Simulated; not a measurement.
**Single-point calculation of CH₉AlOSi**

CH₉AlOSi, computed with RKS PBE0-D4/def2-TZVPP.

The geometry is the reactant side of a reaction. The reaction was set up to form Al1–O6 and C2–Si5 and to break Al1–C2 and Si5–O6 (atoms counted from 1 in the order of the input); sticks are drawn by distance alone. The geometry comes from this level: PBE0-D4/def2-TZVP.

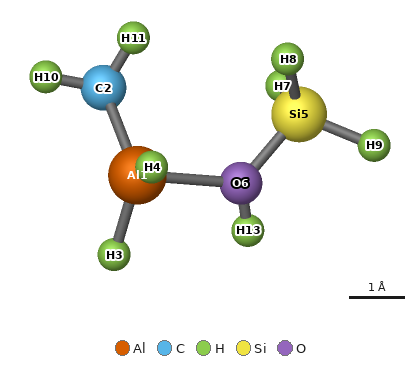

Fig. 1: The input geometry (ball-and-stick view, seen at a tilt; atoms are numbered from 1 in the order of the input). Sticks mark near contacts.

**Key numbers**

```tsv
quantity	value
outcome	converged
total energy	−17698.3091 eV
mean-field energy	−17698.0909 eV
dispersion energy	−0.2182 eV
SCF solution under orbital rotations	stable
HOMO	−7.21 eV
LUMO	−1.01 eV
hardware	4 threads of Intel Xeon @ 2.50GHz, 180 GiB of memory available, shared host
wall time	8 s (CPU time 23 s)
peak memory	0.7 GiB
```

**The input**
```yaml
crystal:
  periodic: [false, false, false]
  atoms:
    - {symbol: Al, position_ang: [-0.249478, -1.315479, 0.696475]}
    - {symbol: C, position_ang: [-1.770673, -0.072814, 0.538229]}
    - {symbol: H, position_ang: [-0.268712, -2.666427, -0.174293]}
    - {symbol: H, position_ang: [0.541310, -1.341680, 2.086391]}
    - {symbol: Si, position_ang: [1.340386, 1.252507, -0.715331]}
    - {symbol: O, position_ang: [1.096290, -0.406822, -0.501556]}
    - {symbol: H, position_ang: [0.335202, 1.785515, -1.660741]}
    - {symbol: H, position_ang: [1.198508, 1.832649, 0.632427]}
    - {symbol: H, position_ang: [2.706379, 1.423733, -1.262455]}
    - {symbol: H, position_ang: [-2.624902, -0.452664, 1.110167]}
    - {symbol: H, position_ang: [-1.557460, 0.923582, 0.941303]}
    - {symbol: H, position_ang: [-2.115902, 0.050370, -0.493586]}
    - {symbol: H, position_ang: [1.369151, -1.012368, -1.197030]}
basis:
  gaussian: {orbitals: def2-TZVPP}
hamiltonian: {xc: pbe0, dispersion: d4}
output: {orbitals: {seedname: orbitals}}
```

Command:
```bash
dft run in.yaml --threads 4 --pin off --events-out ev --progress --plain --max-ram 9574MiB
```

**What the program printed**
```
Functional definition: PBE0
  name "PBE0"
  cite "Adamo & Barone, J. Chem. Phys. 110, 6158 (1999) doi:10.1063/1.478522"
  cite "Perdew, Burke & Ernzerhof, Phys. Rev. Lett. 77, 3865 (1996) doi:10.1103/PhysRevLett.77.3865"
  parent pbe
  parameter a = 0.25
  parameter kappa = 0.804
  parameter beta = 0.06672455060314922
  exchange = (1 - a)*pbe_x(kappa = kappa, mu = beta*pi^2/3) + a*exact_x
  correlation = pbe_c(beta = beta)
1453 factors; their error is unknown
mean field evaluation 1: about -17689.1876 eV, gradient 6.7e1 eV
mean field evaluation 2: about -17682.1788 eV, gradient 8.6e1 eV
mean field evaluation 4: about -17698.0086 eV, gradient 5.1e0 eV
mean field evaluation 8: about -17698.0645 eV, gradient 2.1e-2 eV
mean field evaluation 16: about -17698.0908 eV, gradient 3.4e-5 eV
mean field -17698.09081746 eV, -650.3928413449 hartree, gradient 3.4e-5 eV, S^2 0.000000; 0 other end points of the search recorded, 0 dependent functions left out
reference -17698.09085918 eV, -650.3928428780 hartree; 25, 25 occupied and 247, 247 virtual orbitals, 1453 factors
Total energy: -17698.30907560 eV, -650.4008621836 hartree
```

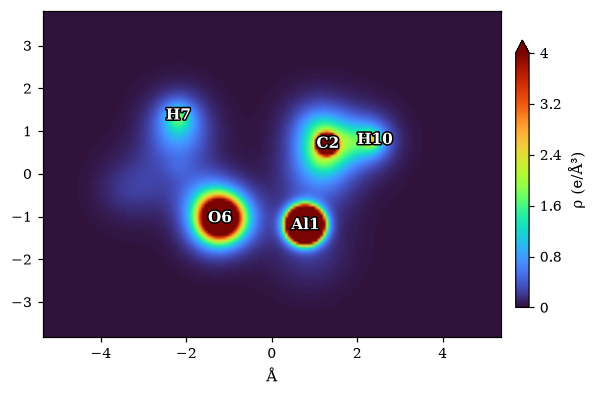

Fig. 2: Electron density on the plane of atoms Al1, C2 and H10. The section cuts through Al, C, O and H sites. C–Al (1.97 Å): ρ at the midpoint is about 0.7 e/Å³. C–H (1.10 Å): ρ at the midpoint is about 1.9 e/Å³.

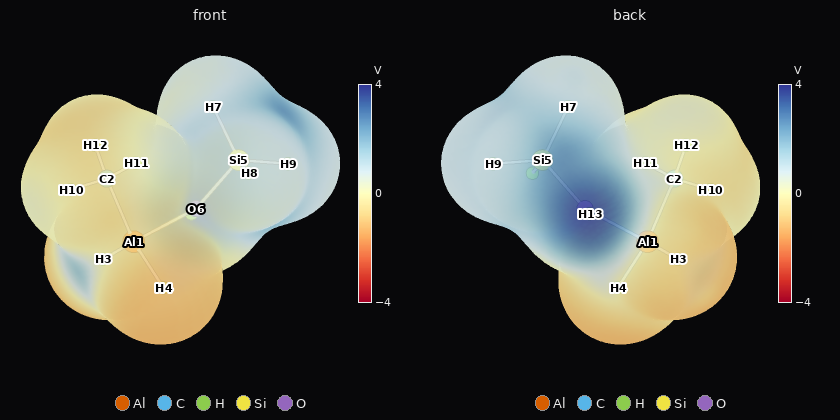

Fig. 3: The molecular electrostatic potential painted on the density surface at 0.002 e/bohr³, seen at a tilt and from behind; red is negative and blue positive.

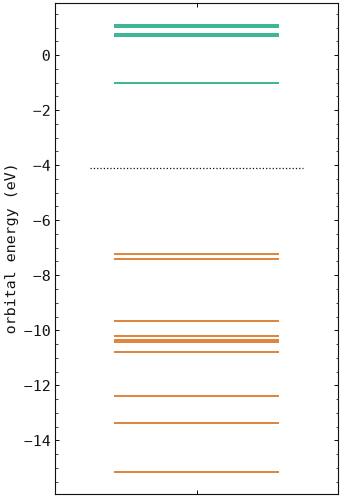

Fig. 4: Orbital energies near the frontier; the dotted line parts filled from empty levels, and levels within 0.02 eV of each other stand side by side. Highest filled −7.21 eV, lowest empty −1.01 eV, 6.20 eV apart.
